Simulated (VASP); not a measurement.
# Bands of CdTe along high-symmetry lines, by element

CdTe in the cubic space group F4̄3m, a = 6.410 Å. Calculated in VASP with the LDA functional (a plane-wave cutoff of 300 eV and 6 × 6 × 6 k-points). The size of the dots shows how much of each state lies on each element, as shares of the weight projected on atoms.

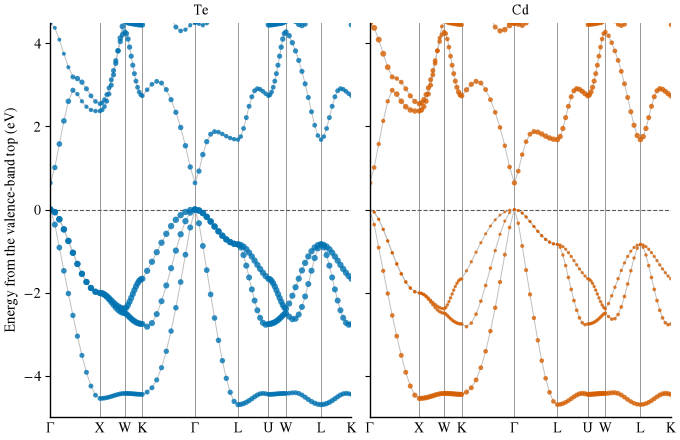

At the valence-band top, at Γ, 83 % of the weight lies on Te and 17 % on Cd. At the conduction-band bottom, at Γ, 55 % of the weight lies on Cd and 45 % on Te. Both band edges lie at Γ on this path. The smallest gap on the path, 0.64 eV, is a vertical one to within 0.01 eV. The run leaves out spin–orbit coupling, which for Te splits and shifts bands noticeably.

Run time: 12 s on 8 MPI ranks of AMD EPYC 7R43 (Zen 3), shared host (VASP, SCF and bands, LDA, CdTe, 2 atoms, k-mesh 6×6×6, cutoff 300 eV).
